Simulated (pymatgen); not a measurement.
# Reading strain from powder lines: Al₅C₃N

Al₅C₃N (space group P6₃mc, No. 186); a = 3.281 Å and c = 21.670 Å. Kinematic patterns for X-rays of 0.4592 Å, computed for this cell and for copies with all axes scaled by −1.0 % and +1.0 %.

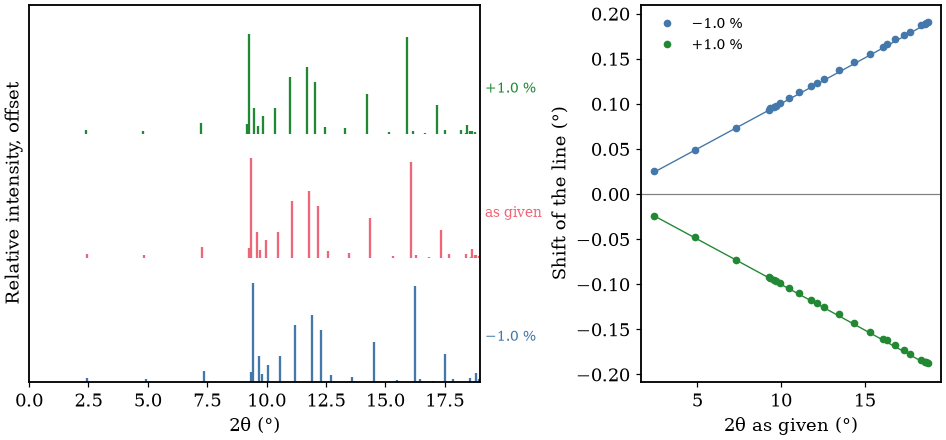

When every axis shrinks by 1.0 %, (002) at 2.43° moves by 0.02° and (202) at 18.76° by 0.19°. Differentiating Bragg's law gives Δ(2θ) = −2 tan θ · Δd/d (the curves on the right), so the same strain shifts lines at high angles most. That's why lattice constants are best taken from them.

Wall times of the underlying runs (pymatgen, X-ray powder pattern, Al5C3N): 3 runs, 2.7 s each, on 1 thread of Intel Xeon 6975P-C (Granite Rapids), shared host.
